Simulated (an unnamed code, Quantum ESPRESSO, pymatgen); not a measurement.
# NiS (Millerite): a ladder of relaxations against experiment

A determination of NiS (Millerite) (Canadian Mineralogist 12 253 1974; from the Crystallography Open Database) has the symmetry R3m by its coordinates and, in the standard setting, a = 9.6190 Å, c = 3.1499 Å; the temperature isn't stated. Of 1 other database entry left by a screen for date, conditions and known doubts (one for each paper, copies merged, outliers from papers on other subjects dropped), 1 agrees within 0.3 % on the edges; its volume differs by -0.5 %. The database also has entries of this formula in P6_3/mmc and P6_3mc, which weren't examined. The calculations give a static lattice, without the thermal and zero-point expansion that the measured cell holds, so a cell somewhat smaller than measured can be the better one. How near does each level of theory come, and at what cost?

Program: the unnamed code. Level of theory: plane-wave DFT, scalar-relativistic, without spin-orbit coupling; levels PBEsol, LDA, PBEsol+U and r2SCAN, program as each step says. Results are calculated unless marked as measured.

## 1. Set-up

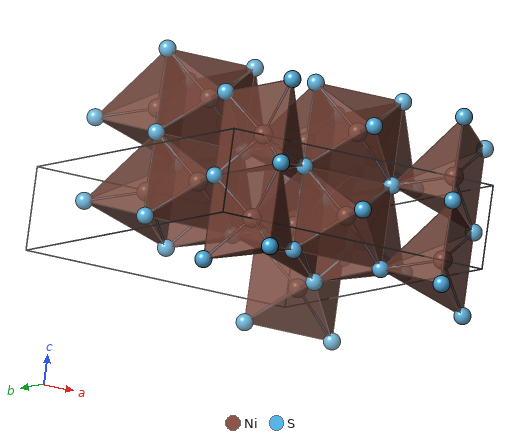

The cell as given, from a free direction (nickel brown, sulfur blue). 1×1×2 cells are drawn. This picture shows the conventional cell, with its axes. Some periodic images of atoms are drawn too.

Coordinates:

```cif
data_structure
_symmetry_space_group_name_H-M 'P 1'
_symmetry_Int_Tables_number 1
_cell_length_a 5.6519
_cell_length_b 5.6519
_cell_length_c 5.6519
_cell_angle_alpha 116.630
_cell_angle_beta 116.630
_cell_angle_gamma 116.630
_cell_volume 84.13
loop_
_atom_site_label
_atom_site_type_symbol
_atom_site_fract_x
_atom_site_fract_y
_atom_site_fract_z
_atom_site_occupancy
Ni1 Ni 0.00019 0.26362 0.00019 1
Ni2 Ni 0.00019 0.00019 0.26362 1
Ni3 Ni 0.26362 0.00019 0.00019 1
S4 S 0.72880 0.39160 0.72880 1
S5 S 0.72880 0.72880 0.39160 1
S6 S 0.39160 0.72880 0.72880 1
```

## 2. PBEsol, the base run

PBEsol is the base level; it sets the cell against which the other runs are read. The cutoff is 420 eV.

input.yaml reads:

```yaml
crystal:
  lattice:
    - [4.8095, 2.7767661197, 1.0499666667]
    - [-4.8095, 2.7767661197, 1.0499666667]
    - [0.0, -5.5535322393, 1.0499666667]
  atoms:
    - { symbol: Ni, position: [0.00019, 0.26362, 0.00019], spin: 1.0 }
    - { symbol: Ni, position: [0.00019, 0.00019, 0.26362], spin: 1.0 }
    - { symbol: Ni, position: [0.26362, 0.00019, 0.00019], spin: 1.0 }
    - { symbol: S, position: [0.7288, 0.3916, 0.7288] }
    - { symbol: S, position: [0.7288, 0.7288, 0.3916] }
    - { symbol: S, position: [0.3916, 0.7288, 0.7288] }
magnetization:
  spin_polarized: true
kpoints:
  mp_grid: { grid: [9, 9, 9] }
scf:
  occupations: { method: fermi_dirac, width: 0.05 }
hamiltonian:
  xc: pbesol
  pseudopotentials: { kind: paw, paw: { folder: soft_1 }, xc_functional: pbe }
relax:
  f_tol: 0.01
  max_steps: 60
  cell: { stress_tol: 0.02 }
output:
  forces: true
  stress: true
  write_density: true
  write_potential: true
  elf: true
  volumetric_format: npy
```

Started as:

```sh
$ dft run input.yaml --threads 4 --pin off --max-ram 10240MiB --backend cpu --events-out ev --progress --plain --runs-dir out
```

Numbers of over 12 decimals in the logs are rounded to 6 here.

The log of the run:

```text
Engine: dft, aarch64-unknown-linux-gnu
Pseudopotentials: kind: paw
Pseudopotential: Ni, paw, valence charge 18, recommended cutoff 420 eV (normal), soft_1/Ni.paw
Pseudopotential: S, paw, valence charge 6, recommended cutoff 420 eV (normal), soft_1/S.paw
Functional definition: PBEsol
  exchange = pbesol_x
  correlation = pbesol_c
Crystal: 6 atoms, lattice volume = 84.133 Å³
Basis set: ecut = 420 eV, 1659 PW (Γ), exchange–correlation on 80×80×80 points (8 copies of the dense FFT grid, shifted against one another)
Bands: 45, of which v1, the nominal top of the filled ones, is band 36 counted from 1 (35 counted from 0)
Symmetry: 6 space group operations
Space group: R3m (ITA 160), of the structure as read, at distance tolerance 4.4e-5 Å
Magnetic group: BNS 160.65 (UNI 1295), of the structure as read, at distance tolerance 4.4e-5 Å
k-points: 85 of 729 (time reversal used)
Non-local potential: Ni, projectors of the file, l = 0: 3, l = 1: 2, l = 2: 3, l = 3: 1
Non-local potential: S, projectors of the file, l = 0: 2, l = 1: 2, l = 2: 1
PAW form: soft (Blöchl's): semilocal exchange-correlation on the pseudo side does not see the compensation charge
PAW frozen core: Ni, regenerated for the run's functional, and the local potential with it (the file was generated under x = pbe(κ = 0.804, μ = 0.219515), c = pbe(β = 0.066725))
PAW frozen core: S, regenerated for the run's functional, and the local potential with it (the file was generated under x = pbe(κ = 0.804, μ = 0.219515), c = pbe(β = 0.066725))
PAW one-centre angular grid: Ni, 590 points (default); XC on 64 Gauss nodes
PAW one-centre angular grid: S, 110 points (default); XC on 64 Gauss nodes
Initial density: superposition of atomic densities (chi_scale 0.1, normalization cell)
Starting moments: Σ|m| = 3 μB on 3 of 6 sites
Initial wavefunctions: pseudopotential atomic-orbital guess
Functional: x = pbesol(κ = 0.804, μ = 0.123457), c = pbesol(β = 0.046)
iter 1 solved again at ethr=1.17e-3 eV; its pass at ethr=3.10e-3 eV (dr2=8.43e-1 eV) is discarded
SCF iter   1: F=—  HF=-20067.757937 eV  |F-HF|=—  |Δ(HF+E_count)|=         —  Δρ=3.24e-2 (↑3.24e-2 ↓2.94e-2)  dr2=8.77e-1  dr2_m=3.57e-1  M=2.066 μB ∫|m|=2.183 μB  β_m=0.30  ethr=1.17e-3  ⟨swp⟩=1.6  Hψ=41623  notcnv=0
Mixer restart at iter 1: flushing history
preconditioner: auto → Kerker (q_TF=auto, 2.658 Å⁻¹)  [metal: Δε(μ)=0.004 eV  Ē_g=8.459 eV  σ=0.050 eV  W_gap=0.02  n_scr=30 (ndim 8)  ℏωp=28.0 eV  f_vac=0.000  D(μ)=4.96/eV (n_scr^D=42)]
spin=Collinear: Kerker preconditioning applied to the charge; magnetization (m = ρ↑ − ρ↓) channel mixes plain (no charge-response kernel on spin).
SCF iter   2: F=—  HF=-20068.845513 eV  |F-HF|=—  |Δ(HF+E_count)|=    1.09e0  Δρ=3.63e-2 (↑2.18e-2 ↓3.63e-2)  dr2=8.62e-1  dr2_m=4.77e-1  M=1.733 μB ∫|m|=1.861 μB  β_m=0.65  ethr=1.17e-3  ⟨swp⟩=1.8  Hψ=8080  notcnv=0
SCF iter   3: F=—  HF=-20071.280553 eV  |F-HF|=—  |Δ(HF+E_count)|=    2.44e0  Δρ=3.55e-2 (↑2.03e-2 ↓3.55e-2)  dr2=7.55e-1  dr2_m=5.42e-1  M=1.183 μB ∫|m|=1.333 μB  β_m=0.60  ethr=1.17e-3  ⟨swp⟩=2.9  Hψ=12282  notcnv=0
SCF iter   4: F=—  HF=-20072.196103 eV  |F-HF|=—  |Δ(HF+E_count)|=   9.16e-1  Δρ=3.04e-2 (↑5.78e-3 ↓3.04e-2)  dr2=6.66e-1  dr2_m=2.25e-1  M=0.640 μB ∫|m|=0.762 μB  β_m=0.58  ethr=1.05e-3  ⟨swp⟩=2.5  Hψ=10349  notcnv=0  defer=275
SCF iter   5: F=—  HF=-20072.358292 eV  |F-HF|=—  |Δ(HF+E_count)|=   1.62e-1  Δρ=2.06e-2 (↑2.06e-2 ↓9.76e-3)  dr2=4.79e-1  dr2_m=2.45e-2  M=0.245 μB ∫|m|=0.296 μB  β_m=0.92  ethr=9.25e-4  ⟨swp⟩=3.5  Hψ=16189  notcnv=0  defer=275
SCF iter   6: F=—  HF=-20072.437832 eV  |F-HF|=—  |Δ(HF+E_count)|=   7.95e-2  Δρ=1.88e-2 (↑1.69e-2 ↓1.88e-2)  dr2=7.75e-1  dr2_m=1.27e-3  M=-0.065 μB ∫|m|=0.072 μB  β_m=0.96  ethr=6.65e-4  ⟨swp⟩=1.8  Hψ=9618  notcnv=0  defer=246
SCF iter   7: F=—  HF=-20072.310387 eV  |F-HF|=—  |Δ(HF+E_count)|=         —  Δρ=4.44e-3 (↑9.02e-4 ↓4.44e-3)  dr2=1.19e-2  dr2_m=4.87e-3  M=-0.020 μB ∫|m|=0.027 μB  β_m=0.96  ethr=6.65e-4  ⟨swp⟩=2.0  Hψ=11054  notcnv=0  defer=247
Mixer restart at iter 7: flushing history
SCF iter   8: F=—  HF=-20072.316536 eV  |F-HF|=—  |Δ(HF+E_count)|=   6.15e-3  Δρ=5.70e-3 (↑5.70e-3 ↓4.46e-3)  dr2=4.71e-2  dr2_m=3.20e-4  M=-0.006 μB ∫|m|=0.009 μB  β_m=0.96  ethr=1.65e-5  ⟨swp⟩=2.9  Hψ=17598  notcnv=0  defer=251
SCF iter   9: F=—  HF=-20072.308696 eV  |F-HF|=—  |Δ(HF+E_count)|=   7.84e-3  Δρ=1.60e-3 (↑1.05e-3 ↓1.60e-3)  dr2=3.23e-3  dr2_m=6.22e-5  M=-0.004 μB ∫|m|=0.006 μB  β_m=0.85  ethr=1.65e-5  ⟨swp⟩=2.0  Hψ=15050  notcnv=0  defer=245
SCF iter  10: F=—  HF=-20072.307502 eV  |F-HF|=—  |Δ(HF+E_count)|=   1.19e-3  Δρ=2.80e-4 (↑2.80e-4 ↓6.25e-5)  dr2=6.54e-5  dr2_m=1.52e-5  M=-0.001 μB ∫|m|=0.002 μB  β_m=0.93  ethr=4.49e-6  ⟨swp⟩=2.4  Hψ=12983  notcnv=0  defer=245
SCF iter  11: F=—  HF=-20072.307493 eV  |F-HF|=—  |Δ(HF+E_count)|=   9.21e-6  Δρ=1.47e-4 (↑5.85e-5 ↓1.47e-4)  dr2=2.25e-5  dr2_m=1.63e-6  M=-0.000 μB ∫|m|=0.001 μB  β_m=0.96  ethr=9.08e-8  ⟨swp⟩=2.7  Hψ=12121  notcnv=0  defer=245
SCF iter  12: F=—  HF=-20072.307491 eV  |F-HF|=—  |Δ(HF+E_count)|=   1.99e-6  Δρ=9.03e-5 (↑3.58e-5 ↓9.03e-5)  dr2=9.26e-6  dr2_m=6.63e-7  M=-0.000 μB ∫|m|=0.000 μB  β_m=0.98  ethr=3.13e-8  ⟨swp⟩=1.0  Hψ=7650  notcnv=0  defer=245
[...]
SCF 1 converged in 16 iterations: F = -20072.307490 eV  dr2 = 3.46e-11
  greatest PAW one-centre occupation: 1.001 electrons in one spin orbital (limit 2), on the Ni atom at site 2 (counted from 0), in its partial waves of l = 1
relax step   1: F+E_penalty+E_count = -20072.30749044 eV  Δ(F+E_penalty+E_count) = +0.000e0 eV  max|allowed force component| = 1.757e-1 eV/Å  Δτ_max = 0.0000 Å  P = -7.887 GPa  Ω = 84.133 Å³  (16 SCF iters, dr2 threshold 1.00e-7 eV, accepted)
[...]
relax step   2: F+E_penalty+E_count = -20072.41010933 eV  Δ(F+E_penalty+E_count) = -1.026e-1 eV  max|allowed force component| = 9.013e-2 eV/Å  Δτ_max = 0.0048 Å  P = -3.900 GPa  Ω = 81.391 Å³  energy of the carried Pulay correction = +1.044e-3 eV  (9 SCF iters, dr2 threshold 6.00e-7 eV, accepted)
[...]
relax step   3: F+E_penalty+E_count = -20072.44022126 eV  Δ(F+E_penalty+E_count) = -3.011e-2 eV  max|allowed force component| = 2.405e-2 eV/Å  Δτ_max = 0.0075 Å  P = +0.600 GPa  Ω = 78.805 Å³  energy of the carried Pulay correction = +2.062e-3 eV  (9 SCF iters, dr2 threshold 6.00e-7 eV, accepted)
[...]
relax step   4: F+E_penalty+E_count = -20072.44002447 eV  Δ(F+E_penalty+E_count) = +1.968e-4 eV  max|allowed force component| = 5.759e-2 eV/Å  Δτ_max = 0.0052 Å  P = +0.172 GPa  Ω = 78.953 Å³  energy of the carried Pulay correction = +2.003e-3 eV  (7 SCF iters, dr2 threshold 6.00e-7 eV, rejected (line search))
[...]
relax step   5: F+E_penalty+E_count = -20072.44065696 eV  Δ(F+E_penalty+E_count) = -4.357e-4 eV  max|allowed force component| = 8.239e-3 eV/Å  Δτ_max = 0.0008 Å  P = +0.273 GPa  Ω = 78.959 Å³  energy of the carried Pulay correction = +2.000e-3 eV  (11 SCF iters, accepted)
[...]
relax step   6: F+E_penalty+E_count = -20072.44072990 eV  Δ(F+E_penalty+E_count) = -7.294e-5 eV  max|allowed force component| = 4.718e-4 eV/Å  Δτ_max = 0.0006 Å  P = +0.002 GPa  Ω = 79.098 Å³  energy of the carried Pulay correction = +1.945e-3 eV  (7 SCF iters, dr2 threshold 1.91e-7 eV, accepted)
[...]
relax step   7: F+E_penalty+E_count = -20072.43868820 eV  Δ(F+E_penalty+E_count) = +2.042e-3 eV  max|allowed force component| = 6.223e-4 eV/Å  Δτ_max = 0.0000 Å  P = +0.011 GPa  Ω = 79.098 Å³  stress off target by 1.13e-2 GPa  SCF on the basis re-selected at this cell (its energy is not comparable with the rows above)  (11 SCF iters)
basis re-selected at this cell: Δ(F+E_penalty+E_count) = +2.042e-3 eV, ΔP = +0.009 GPa vs the last step (what re-selecting the basis moved, of the pressure what is left beyond the Pulay correction that the steps carried, after the strain that the cell walked since its last selection, with what the two solves' SCF thresholds leave and, on support functions, any second-order correction that the steps lacked; it is no m [...]
SCF converged after 11 iterations
Magnetization: -0.0000 μB (36.0000 up, 36.0000 down)
Absolute magnetization: 0.0000 μB (∫|ρ↑−ρ↓|, with the PAW one-centre terms)
Spin contamination: 0.0000 ħ² per cell (⟨S²⟩ above its minimum at these occupations)
Per-site moments (μB) at R_I (Å): [(-5.802030752081774e-10, 0.911627), (-5.802032090836901e-10, 0.911627), (-5.802030421302203e-10, 0.911627), (1.2997620609688557e-10, 0.911627), (1.299762925829572e-10, 0.911627), (1.29976192588004e-10, 0.911627)]
Free energy (F): -20072.438688 eV
Harris-Foulkes:  -20072.438688 eV  (|F-HF|=3.64e-12)
Internal energy: -20072.414191 eV  (E = F + TS)
E sigma→0 (E₀):  -20072.426439 eV
Entropy (-TS):   -0.024497 eV (-4.083 meV/atom)
Fermi energy:    13.236813 eV
--- Per-component energies (eV) ---
  E_band       = -1047.500547
  E_kinetic    = 1344.350765
  E_local      = -11845.636561  (includes V_loc(G=0)·N_el)
  E_nonlocal   = -241.205815
  E_hartree    = 6101.609098
  E_xc         = -603.499611
  E_vxc        = -688.021381  (∫ρ·V_xc dr)
  E_paw        = -6643.424634  (= ΣΔE_a)
  E_vpaw       = -1820.208674  (= ΣTr[D̂ρ^β])
  E_aug_tail   = 0.002826  (compensation charges beyond the density's cutoff)
  E_ewald      = -8185.387975
  E_core_change = 0.777716  (= ΣΔE_core)
  E_smearing   = -0.024497  (= −TS)
  E_closure    = 0.000000  (closes the sum)
  Σ components = -20072.438688   (vs F -20072.438688, Δ=0.00e0)
--- Forces (eV/Å), atoms counted from 1 ---
  atom   1  Ni    -0.00053889     0.00031113     0.00002823
  atom   2  Ni     0.00000000    -0.00062225     0.00002823
  atom   3  Ni     0.00053889     0.00031113     0.00002823
  atom   4  S      0.00016842    -0.00009724    -0.00002830
  atom   5  S     -0.00000000     0.00019447    -0.00002830
  atom   6  S     -0.00016842    -0.00009724    -0.00002830
  max |Σ_I F_I| component: 1.88e-7 eV/Å
--- Stress (GPa, compression-positive) ---
        0.010905      -0.000000       0.000000
       -0.000000       0.010905       0.000000
        0.000000       0.000000       0.011272
  P = ⅓ Tr σ = 0.0110 GPa (0.110 kbar)
--- Band table (eV; the first three rows and the last of 170) ---
  k-point 0 ↑: bands = [... 32 lower, 11.5697, 12.2188, 13.0434, 14.0346, 14.0346, 14.2571, 14.2571, 17.5223, ... 5 higher]
  k-point 1 ↑: bands = [... 32 lower, 11.6038, 12.3009, 12.6522, 13.3176, 13.3497, 14.4261, 14.4652, 18.2898, ... 5 higher]
  k-point 2 ↑: bands = [... 32 lower, 11.6938, 12.1264, 12.4489, 12.6584, 12.6694, 14.3687, 14.4859, 18.2786, ... 5 higher]
  k-point 84 ↓: bands = [... 32 lower, 11.6263, 11.7404, 12.3639, 12.4892, 13.6047, 13.7818, 14.6789, 16.8672, ... 5 higher]
--- Relaxed structure (6 steps of the walk, 5 accepted, 1 SCFs on fresh bases) ---
  F+E_penalty+E_count = -20072.43868820 eV   max|allowed force component| = 6.223e-4 eV/Å   (the final SCF, on the basis selected at the relaxed cell)
  cell:  # Å, volume = 79.0977 Å³
    - [4.705472, 2.716705, 1.031257]
    - [-4.705472, 2.716705, 1.031257]
    - [0, -5.433411, 1.031257]
  atoms:
    - { symbol: Ni, position: [0.00312113, 0.267766, 0.00312113] }
    - { symbol: Ni, position: [0.00312113, 0.00312113, 0.267766] }
    - { symbol: Ni, position: [0.267766, 0.00312113, 0.00312113] }
    - { symbol: S, position: [0.725421, 0.388349, 0.725421] }
    - { symbol: S, position: [0.725421, 0.725421, 0.388349] }
    - { symbol: S, position: [0.388349, 0.725421, 0.725421] }
```

Wall time 2.3 min (4 threads of Arm Neoverse V2, shared host); peak memory 0.73 GiB; 9 min of CPU time.

The PAW files were generated with PBE; the program regenerates their frozen core and local potential for this functional.

The steps of the relaxation:

| step | energy less that of the first step (eV) | largest force component (eV/Å) | pressure (GPa) | volume (Å³) |
| --- | --- | --- | --- | --- |
| 1 | 0.0000 | 0.1757 | -7.89 | 84.13 |
| 2 | -0.1026 | 0.0901 | -3.90 | 81.39 |
| 3 | -0.1327 | 0.0241 | 0.60 | 78.81 |
| 4 | -0.1325 | 0.0576 | 0.17 | 78.95 |
| 5 | -0.1332 | 0.0082 | 0.27 | 78.96 |
| 6 | -0.1332 | 0.0005 | 0.00 | 79.10 |
| 7* | -0.1312 | 0.0006 | 0.01 | 79.10 |

Relaxation steps marked * repeat the geometry before them on a plane-wave basis chosen anew for their cell, so energy and pressure can jump there. Relaxation step 4 was tried and not accepted.

Forces are held to the 6 operations that the run works with; a distortion that breaks them can't arise in this run.

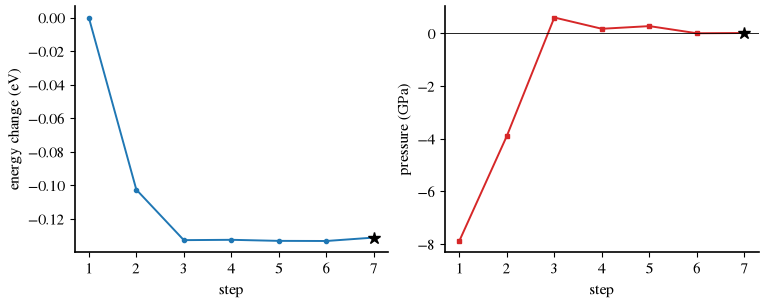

Energy and pressure along the relaxation. Stars mark steps on a basis chosen anew.

| conventional cell, symmetrised | before | after | change |
| --- | --- | --- | --- |
| a (Å) | 9.619 | 9.411 | -2.2 % |
| b (Å) | 9.619 | 9.411 | -2.2 % |
| c (Å) | 3.150 | 3.094 | -1.8 % |
| volume (Å³/atom) | 14.02 | 13.18 | -6.0 % |

The atoms that moved most (Å, as changes of fractional coordinates times the final cell):

| atom | dx | dy | dz | length |
| --- | --- | --- | --- | --- |
| Ni2 | 0.000 | -0.007 | 0.010 | 0.012 |
| Ni1 | -0.006 | 0.003 | 0.010 | 0.012 |
| Ni3 | 0.006 | 0.003 | 0.010 | 0.012 |
| S4 | -0.001 | 0.000 | -0.010 | 0.010 |
| S6 | 0.001 | 0.000 | -0.010 | 0.010 |
| S5 | 0.000 | -0.001 | -0.010 | 0.010 |

The relaxed structure:

```
Ni S
1.0
     4.70547    2.71671    1.03126
    -4.70547    2.71671    1.03126
     0.00000   -5.43341    1.03126
Ni S
3 3
Direct
  0.00312 0.26777 0.00312
  0.00312 0.00312 0.26777
  0.26777 0.00312 0.00312
  0.72542 0.38835 0.72542
  0.72542 0.72542 0.38835
  0.38835 0.72542 0.72542
```

Conventional cell: a = 9.4109 Å (-2.16 %), c = 3.0938 Å (-1.78 %); volume 13.183 Å³ an atom; the starting moments died out.

PBEsol: volume error -6.0 %.

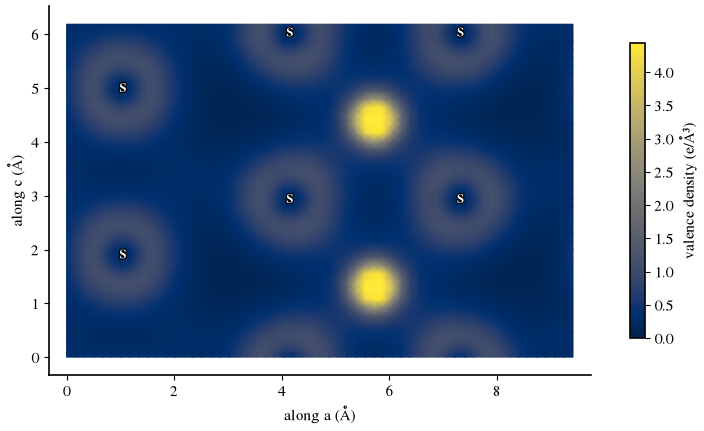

Valence density in the ac plane of the conventional cell at fractional y = 0.221, with atoms of S within 0.2 Å of it. It is the smooth field of the valence electrons, not physical close to the nuclei.

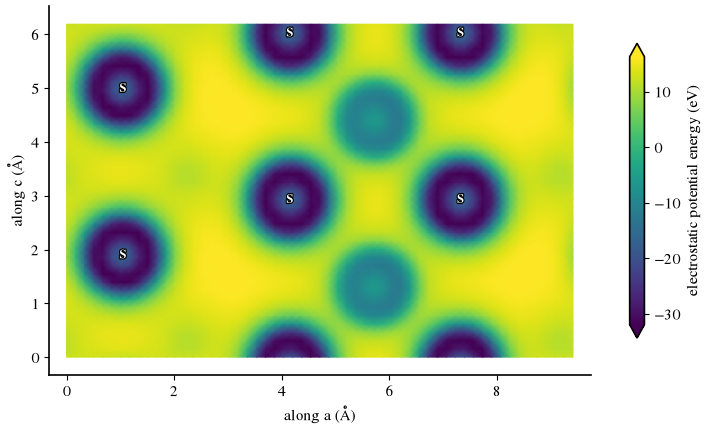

Electrostatic potential energy in the ac plane of the conventional cell at fractional y = 0.221, with atoms of S within 0.2 Å of it. With pseudopotentials it is smooth inside the atoms' cores, unlike the true potential.

## 3. LDA

The local density approximation comes next; it usually gives cells that are too small.

input.yaml, as its differences from that of step 2:

```diff
@@ -19,3 +19,3 @@
 hamiltonian:
-  xc: pbesol
+  xc: lda
   pseudopotentials: { kind: paw, paw: { folder: soft_1 }, xc_functional: pbe }
@@ -28,5 +28 @@
   stress: true
-  write_density: true
-  write_potential: true
-  elf: true
-  volumetric_format: npy
```

The log of the run:

```text
[...]
Crystal: 6 atoms, lattice volume = 84.133 Å³
Basis set: ecut = 420 eV, 1659 PW (Γ)
Bands: 45, of which v1, the nominal top of the filled ones, is band 36 counted from 1 (35 counted from 0)
Symmetry: 6 space group operations
[...]
k-points: 85 of 729 (time reversal used)
[...]
- [-4.657556, 2.689041, 1.023337]
    - [0, -5.378082, 1.023337]
  atoms:
    - { symbol: Ni, position: [0.00317126, 0.267796, 0.00317126] }
    - { symbol: Ni, position: [0.00317126, 0.00317126, 0.267796] }
    - { symbol: Ni, position: [0.267796, 0.00317126, 0.00317126] }
    - { symbol: S, position: [0.725462, 0.388137, 0.725462] }
    - { symbol: S, position: [0.725462, 0.725462, 0.388137] }
    - { symbol: S, position: [0.388137, 0.725462, 0.725462] }
[key lines of the parts left out:]
SCF converged after 9 iterations
Magnetization: -0.0000 μB (36.0000 up, 36.0000 down)
Free energy (F): -19931.777054 eV
Fermi energy:    13.586544 eV
P = ⅓ Tr σ = -0.0072 GPa (-0.072 kbar)
```

Elapsed: 2.1 min, on 4 threads; peak memory 0.69 GiB; 8.4 min of CPU time.

Conventional cell: a = 9.3151 Å (-3.16 %), c = 3.0700 Å (-2.54 %); volume 12.817 Å³ an atom; the starting moments died out.

LDA: volume error -8.6 %, against -6.0 % for PBEsol; the edges move by 1.02 % at most.

[end of part 1 of 2]

[Logs are printed without paths, hosts, clocks, repeated set-up lines and the standing remarks that a program may print on its own settings, such as how far it seeks lower states.]

[Hosts, paths, dates, database ids (printed as entryN), source tags and the programs' standing remarks are cut or masked in the printed files.]

[Quantum ESPRESSO's closing line is left out.]

[This study's Quantum ESPRESSO runs used version 7.5.]
